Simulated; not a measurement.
# Neighbours in LaCr₂Si₂C, shell by shell

LaCr₂Si₂C, tetragonal, space group P4/mmm (No. 123), with a = 4.016 Å and c = 5.447 Å. Cell and atoms were relaxed with PBE.

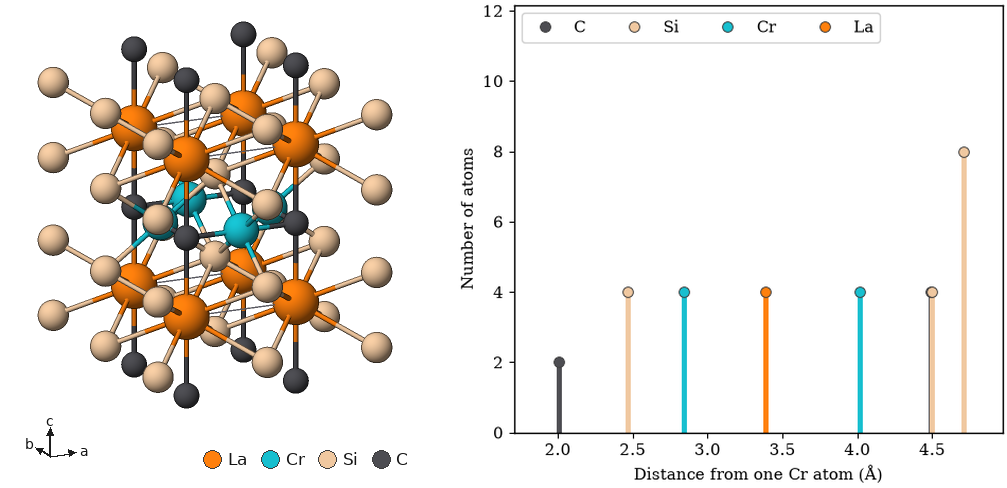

Counting outward from one Cr, the atoms come in shells: 2 C at 2.01 Å, 4 Si at 2.46 Å, 4 Cr at 2.84 Å and 4 La at 3.38 Å. A pair distribution function has its peaks at these distances, each broadened by the atoms' motion. The nearest other Cr atoms lie 2.84 Å away, 1.41 times as far as the first shell.

| distance (Å) | element | atoms |
| --- | --- | --- |
| 2.008 | C | 2 |
| 2.463 | Si | 4 |
| 2.840 | Cr | 4 |
| 3.384 | La | 4 |
| 4.016 | Cr | 4 |
| 4.491 | C | 4 |
| 4.495 | Si | 4 |
| 4.711 | Si | 8 |

The structure is taken as given: this run doesn't tell whether it is the form that the compound takes at room conditions.

Measured cost: 39 s on 4 threads of Intel Xeon Platinum 8488C (Sapphire Rapids), shared host (cell relaxation, PBE, spin-polarised, LaCr2Si2C, 6 atoms, k-mesh 8×8×6, cutoff 420 eV).
